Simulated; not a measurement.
**Ge₂PH+ (doublet): correlated methods under varied settings**

Aim: run Ge₂PH+ (doublet) at one geometry under a spread of methods and options, and see what each costs and gives.

Method: the settings change from run to run; program: unnamed code, Gaussian basis.

19 further runs of the same task are left out: 9 that didn't finish, 10 set aside as unsound or not needed.

## (1) The system

The geometry is a PBE0/def2-TZVP stationary point (not a proven minimum) of the parent state, kept for this charge and spin. No spin-orbit coupling is included. The filled d shell of Ge may be among the frozen orbitals whatever the setting's name suggests; the logs give the count.

4 atoms, charge 1, spin multiplicity 2.

Atoms are counted from 1 here; the program's logs count them from 0.

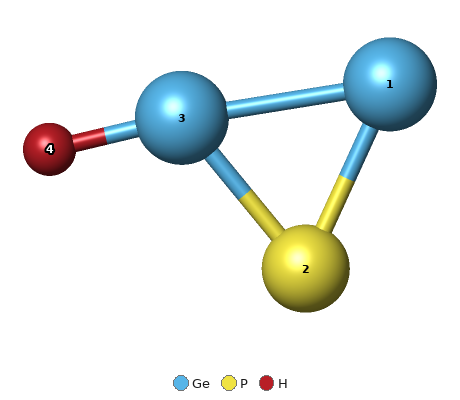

The structure; germanium blue, phosphorus yellow, hydrogen red; atoms are numbered from 1 in the order of the file.

## (2) HF/6-31G

File in.yaml:

```yaml
crystal:
  periodic: [false, false, false]
  atoms:
    - {symbol: Ge, position_ang: [0.000000, -0.305203, 1.231854]}
    - {symbol: P, position_ang: [0.000000, 1.576501, -0.092803]}
    - {symbol: Ge, position_ang: [0.000000, -0.363064, -1.154908]}
    - {symbol: H, position_ang: [0.000000, -0.284974, -2.693505]}
basis:
  gaussian: {orbitals: 6-31G}
total_charge: 1
magnetization: {spin_polarized: false, initial_magnetization: 1}
hamiltonian: {xc: hf}
output: {orbitals: {seedname: orbitals}}
```

Launch:

```console
$ dft run in.yaml --threads 1 --pin off --events-out ev --progress --plain --max-ram 2393MiB
```

What it wrote:

```text
Functional definition: HF
  name "HF"
  cite "Fock, Z. Phys. 61, 126 (1930) doi:10.1007/BF01340294"
  parent pbe
  exchange = exact_x
  correlation = 0
672 factors; integrals over basis functions are off by at most 4.2e-4 eV
mean field evaluation 1: about -122203.8083 eV, gradient 2.1e1 eV
mean field evaluation 2: about -122203.8910 eV, gradient 2.1e1 eV
mean field evaluation 4: about -122206.0908 eV, gradient 1.9e0 eV
mean field evaluation 8: about -122206.1326 eV, gradient 3.8e-1 eV
mean field evaluation 16: about -122206.1473 eV, gradient 7.0e-5 eV
mean field evaluation 32: about -122206.0703 eV, gradient 6.6e-1 eV
mean field evaluation 64: about -122205.8324 eV, gradient 2.5e0 eV
mean field evaluation 96: about -122205.7513 eV, gradient 2.5e0 eV
mean field evaluation 128: about -122205.8979 eV, gradient 8.4e-1 eV
mean field evaluation 160: about -122206.1471 eV, gradient 4.2e-2 eV
mean field -122206.14732169 eV, -4490.9930797704 hartree, gradient 2.9e-5 eV, S^2 0.750000; 3 other end points of the search recorded, 0 dependent functions left out
reference -122206.14732169 eV, -4490.9930797704 hartree; 40, 39 occupied and 33, 34 virtual orbitals, 672 factors
Total energy: -122206.14732169 eV, -4490.9930797704 hartree
```

Wall time 9.5 s (1 thread of Arm Neoverse N1, shared host).

## (3) CCSDT(Q) on ROHF/STO-3G

Edit in.yaml of step 2 so:

```diff
@@ -8,6 +8,5 @@
 basis:
-  gaussian: {orbitals: 6-31G}
+  gaussian: {orbitals: STO-3G}
 total_charge: 1
 magnetization: {spin_polarized: false, initial_magnetization: 1}
-hamiltonian: {xc: hf}
-output: {orbitals: {seedname: orbitals}}
+correlation: {method: ccsdt_q, electrons: outside_noble_gas}
```

Launched as before.

What it wrote (excerpt; [...] marks lines left out):

```text
Functional definition: HF
  name "HF"
  cite "Fock, Z. Phys. 61, 126 (1930) doi:10.1007/BF01340294"
  parent pbe
[...]
657 factors; integrals over basis functions are off by at most 3.4e-8 eV
[...]
mean field -120839.11326745 eV, -4440.7555048861 hartree, gradient 8.1e-6 eV, S^2 0.750000; 19 other end points of the search recorded, 0 dependent functions left out
[...]
determinant -120839.11326745 eV, -4440.7555048861 hartree, with singles and doubles -120843.38139417 eV, -4440.9123556499 hartree
determinant -120839.03456054 eV, -4440.7526124602 hartree, with singles and doubles -120843.30124394 eV, -4440.9094101832 hartree
determinant -120839.00548344 eV, -4440.7515438966 hartree, with singles and doubles -120843.36489386 eV, -4440.9117492748 hartree
determinant -120838.95756027 eV, -4440.7497827527 hartree, with singles and doubles -120842.31959278 eV, -4440.8733351685 hartree
[...]
determinant -120839.03456054 eV, -4440.7526124602 hartree, with singles and doubles -120843.37025949 eV, -4440.9119464580 hartree
determinant -120839.00548344 eV, -4440.7515438966 hartree, with singles and doubles -120843.38621653 eV, -4440.9125328683 hartree
determinant -120838.92254930 eV, -4440.7484961234 hartree, with singles and doubles -120843.11741769 eV, -4440.9026546931 hartree
[...]
33 core orbitals not correlated, not the lowest: weight in the atoms' cores, before any rotation towards them, 0.945 or more for the frozen orbitals, at most 0.085 for the correlated occupied ones
reference -120839.11326745 eV, -4440.7555048861 hartree; 7, 6 occupied and 6, 7 virtual orbitals, 657 factors
second order -3.72580105 eV of doubles, -0.06988843 eV of singles
cycle   1  -3.93393273 eV  change   -1.4e-1 eV  update   1.1e-1
[...]
cycle  24  -4.54663539 eV  change   -2.5e-7 eV  update   9.6e-7
perturbative correction -0.04511942 eV, -0.0016581080 hartree
Total energy: -120843.70502226 eV, -4440.9242487627 hartree
```

Run time: 47 s. Hardware: 1 thread of Arm Neoverse N1, shared host.

From the report: correlation -4.5918 eV; T1 0.079; largest double amplitude 0.18.

## (4) MP2 on ROHF/cc-pVDZ

Edit in.yaml of step 3 so:

```diff
@@ -8,5 +8,5 @@
 basis:
-  gaussian: {orbitals: STO-3G}
+  gaussian: {orbitals: cc-pVDZ}
 total_charge: 1
 magnetization: {spin_polarized: false, initial_magnetization: 1}
-correlation: {method: ccsdt_q, electrons: outside_noble_gas}
+correlation: {method: mp2, electrons: outside_noble_gas}
```

The command is unchanged.

What it wrote (excerpt; [...] marks lines left out):

```text
Functional definition: HF
  name "HF"
  cite "Fock, Z. Phys. 61, 126 (1930) doi:10.1007/BF01340294"
  parent pbe
[...]
892 factors; integrals over basis functions are off by at most 1.1e-3 eV
[...]
mean field -122224.95482717 eV, -4491.6842428486 hartree, gradient 2.4e-6 eV, S^2 0.750000; 14 other end points of the search recorded, 0 dependent functions left out
[...]
33 core orbitals not correlated: weight in the atoms' cores, before any rotation towards them, 0.999 or more for the frozen orbitals, at most 0.001 for the correlated occupied ones
reference -122224.95482717 eV, -4491.6842428486 hartree; 7, 6 occupied and 37, 38 virtual orbitals, 892 factors
second order -7.07895423 eV of doubles, -0.08723187 eV of singles
Total energy: -122232.12101327 eV, -4491.9475953302 hartree
```

It took 88 s on 1 thread of Arm Neoverse N1, shared host; peak memory 0.25 GiB.

## (5) BCCD on UHF/STO-3G

Edit in.yaml of step 4 so:

```diff
@@ -8,5 +8,6 @@
 basis:
-  gaussian: {orbitals: cc-pVDZ}
+  gaussian: {orbitals: STO-3G}
 total_charge: 1
-magnetization: {spin_polarized: false, initial_magnetization: 1}
-correlation: {method: mp2, electrons: outside_noble_gas}
+magnetization: {spin_polarized: true, initial_magnetization: 1}
+correlation: {method: bccd, electrons: outside_noble_gas}
+output: {forces: true}
```

Same command.

What it wrote (excerpt; [...] marks lines left out):

```text
Functional definition: HF
  name "HF"
  cite "Fock, Z. Phys. 61, 126 (1930) doi:10.1007/BF01340294"
  parent pbe
[...]
462 factors; integrals over basis functions are off by at most 1.7e-5 eV
[...]
mean field -120839.44875446 eV, -4440.7678338062 hartree, gradient 1.9e-6 eV, S^2 1.227210; 45 other end points of the search recorded, 0 dependent functions left out
determinant -120839.44875446 eV, -4440.7678338062 hartree, with singles and doubles -120843.39204865 eV, -4440.9127471949 hartree
determinant -120839.43842888 eV, -4440.7674543481 hartree, with singles and doubles -120843.36158327 eV, -4440.9116276129 hartree
determinant -120839.38314994 eV, -4440.7654228844 hartree, with singles and doubles -120843.21144848 eV, -4440.9061102608 hartree
determinant -120839.30135315 eV, -4440.7624169080 hartree, with singles and doubles -120843.29231561 eV, -4440.9090820733 hartree
[...]
reference -120839.44875446 eV, -4440.7678338062 hartree; 7, 6 occupied and 6, 7 virtual orbitals, 462 factors
second order -2.75757624 eV of doubles, -0.00000000 eV of singles
cycle   1  -3.97014152 eV  change   -3.6e-3 eV  update   7.5e-2
[...]
cycle  24  -3.93933352 eV  change    4.5e-7 eV  update   2.2e-7
WARN: the results are in doubt because among natural orbitals full CI differs from the method by -0.107 eV
[...]
Total energy: -120843.38808798 eV, -4440.9126016429 hartree
Atom 0 at     0.000000    -0.305203     1.231854 Å, force    -0.000000     0.972391    -1.847970 eV/Å
Atom 1 at     0.000000     1.576501    -0.092803 Å, force    -0.000000    -1.154739     0.930885 eV/Å
Atom 2 at     0.000000    -0.363064    -1.154908 Å, force     0.000000     0.638051    -0.324719 eV/Å
Atom 3 at     0.000000    -0.284974    -2.693505 Å, force     0.000000    -0.455703     1.241804 eV/Å
Dipole moment:    -0.000000     0.076067    -0.035583 e Å
In doubt: among natural orbitals full CI differs from the method by -0.107 eV
```

Run time: 85 s. Hardware: 1 thread of Arm Neoverse N1, shared host.

From the report: ⟨S²⟩ of the determinant 1.227 (pure doublet: 0.75); correlation -3.9393 eV; largest double amplitude 0.17. Mind the lines of doubt at the end of the log.

## (6) CCSDT(Q) on UHF/STO-3G

Edit in.yaml of step 5 so:

```diff
@@ -11,3 +11,2 @@
 magnetization: {spin_polarized: true, initial_magnetization: 1}
-correlation: {method: bccd, electrons: outside_noble_gas}
-output: {forces: true}
+correlation: {method: ccsdt_q, electrons: outside_noble_gas}
```

Same command.

What it wrote (excerpt; [...] marks lines left out):

```text
Functional definition: HF
  name "HF"
  cite "Fock, Z. Phys. 61, 126 (1930) doi:10.1007/BF01340294"
  parent pbe
[...]
657 factors; integrals over basis functions are off by at most 3.4e-8 eV
[...]
mean field -120839.44909636 eV, -4440.7678463708 hartree, gradient 2.0e-6 eV, S^2 1.227211; 48 other end points of the search recorded, 0 dependent functions left out
determinant -120839.44909636 eV, -4440.7678463708 hartree, with singles and doubles -120843.39240133 eV, -4440.9127601557 hartree
determinant -120839.43878184 eV, -4440.7674673192 hartree, with singles and doubles -120843.36192971 eV, -4440.9116403443 hartree
determinant -120839.38349888 eV, -4440.7654357077 hartree, with singles and doubles -120843.21179951 eV, -4440.9061231610 hartree
determinant -120839.30169611 eV, -4440.7624295116 hartree, with singles and doubles -120843.29266692 eV, -4440.9090949835 hartree
[...]
determinant -120839.04469756 eV, -4440.7529849890 hartree, with singles and doubles -120843.12322964 eV, -4440.9028682783 hartree
determinant -120839.26303540 eV, -4440.7610087568 hartree, with singles and doubles -120843.39464561 eV, -4440.9128426313 hartree
determinant -120839.26303540 eV, -4440.7610087568 hartree, with singles and doubles -120843.40711074 eV, -4440.9133007164 hartree
33 core orbitals not correlated, not the lowest: weight in the atoms' cores, before any rotation towards them, 0.933 or more for the frozen orbitals, at most 0.100 for the correlated occupied ones
reference -120839.26303540 eV, -4440.7610087568 hartree; 7, 6 occupied and 6, 7 virtual orbitals, 657 factors
second order -3.56449321 eV of doubles, -0.00000000 eV of singles
cycle   1  -3.78588026 eV  change   -2.2e-1 eV  update   1.1e-1
[...]
cycle  24  -4.39931920 eV  change    6.9e-7 eV  update   1.3e-6
perturbative correction -0.04500017 eV, -0.0016537259 hartree
Total energy: -120843.70735478 eV, -4440.9243344813 hartree
```

Wall time 95 s (1 thread of Arm Neoverse N1, shared host).

From the report: ⟨S²⟩ of the determinant 0.788 (pure doublet: 0.75); correlation -4.4443 eV; T1 0.074; largest double amplitude 0.17.

## (7) CCSD on ROHF/def2-SVP

Edit in.yaml of step 6 so:

```diff
@@ -8,5 +8,6 @@
 basis:
-  gaussian: {orbitals: STO-3G}
+  gaussian: {orbitals: def2-SVP}
 total_charge: 1
-magnetization: {spin_polarized: true, initial_magnetization: 1}
-correlation: {method: ccsdt_q, electrons: outside_noble_gas}
+magnetization: {spin_polarized: false, initial_magnetization: 1}
+correlation: {method: ccsd, electrons: outside_noble_gas}
+accuracy: high
```

The command is unchanged.

What it wrote (excerpt; [...] marks lines left out):

```text
Functional definition: HF
  name "HF"
  cite "Fock, Z. Phys. 61, 126 (1930) doi:10.1007/BF01340294"
  parent pbe
[...]
1624 factors; integrals over basis functions are off by at most 4.6e-9 eV
[...]
mean field -122209.26270607 eV, -4491.1075680348 hartree, gradient 3.6e-8 eV, S^2 0.750000; 15 other end points of the search recorded, 0 dependent functions left out
[...]
determinant -122209.26270607 eV, -4491.1075680348 hartree, with singles and doubles -122217.18648765 eV, -4491.3987616368 hartree
determinant -122208.90580640 eV, -4491.0944522136 hartree, with singles and doubles -122216.78377590 eV, -4491.3839622530 hartree
determinant -122208.73064752 eV, -4491.0880152437 hartree, with singles and doubles -122216.15520474 eV, -4491.3608626887 hartree
determinant -122206.11612001 eV, -4490.9919331297 hartree, with singles and doubles -122214.24090523 eV, -4491.2905134795 hartree
determinant -122205.85540027 eV, -4490.9823518561 hartree, with singles and doubles -122214.30050637 eV, -4491.2927037808 hartree
determinant -122209.26270607 eV, -4491.1075680348 hartree, with singles and doubles -122217.18993119 eV, -4491.3988881847 hartree
determinant -122208.90580640 eV, -4491.0944522136 hartree, with singles and doubles -122216.77840815 eV, -4491.3837649916 hartree
33 core orbitals not correlated: weight in the atoms' cores, before any rotation towards them, 0.999 or more for the frozen orbitals, at most 0.001 for the correlated occupied ones
reference -122209.26270607 eV, -4491.1075680348 hartree; 7, 6 occupied and 47, 48 virtual orbitals, 1624 factors
second order -7.11460896 eV of doubles, -0.08653982 eV of singles
cycle   1  -7.92722393 eV  change    1.2e-6 eV  update   2.6e-6
[...]
cycle  21  -7.92722282 eV  change  -2.3e-11 eV  update  8.7e-10
Total energy: -122217.18992889 eV, -4491.3988881001 hartree
```

Wall time 2.9 min (1 thread of Arm Neoverse N1, shared host); peak memory 0.42 GiB.

From the report: correlation -7.9272 eV; T1 0.032; largest double amplitude 0.11.

## (8) The runs in one table

 † marks a result that the program doubts.

```tsv
level	correlated	functions	energy (eV)	time
HF/6-31G		73	-122206.1473	9.5 s
CCSDT(Q) on ROHF/STO-3G	outside noble gas	46	-120843.7050	47 s
MP2 on ROHF/cc-pVDZ	outside noble gas	77	-122232.1210	88 s
BCCD on UHF/STO-3G †	outside noble gas	46	-120843.3881	85 s
CCSDT(Q) on UHF/STO-3G	outside noble gas	46	-120843.7074	95 s
CCSD on ROHF/def2-SVP	outside noble gas	87	-122217.1899	2.9 min
```

## (9) Summary of results

```
quantity                           value
    runs                               6
quickest                 HF/6-31G, 9.5 s
 slowest  CCSD on ROHF/def2-SVP, 2.9 min
```

In words: Total energies in different bases, with other cores or another treatment of relativity can't be set against each other. CCSD on ROHF/def2-SVP took 18 times as long as HF/6-31G; the jobs differ in more than the method.
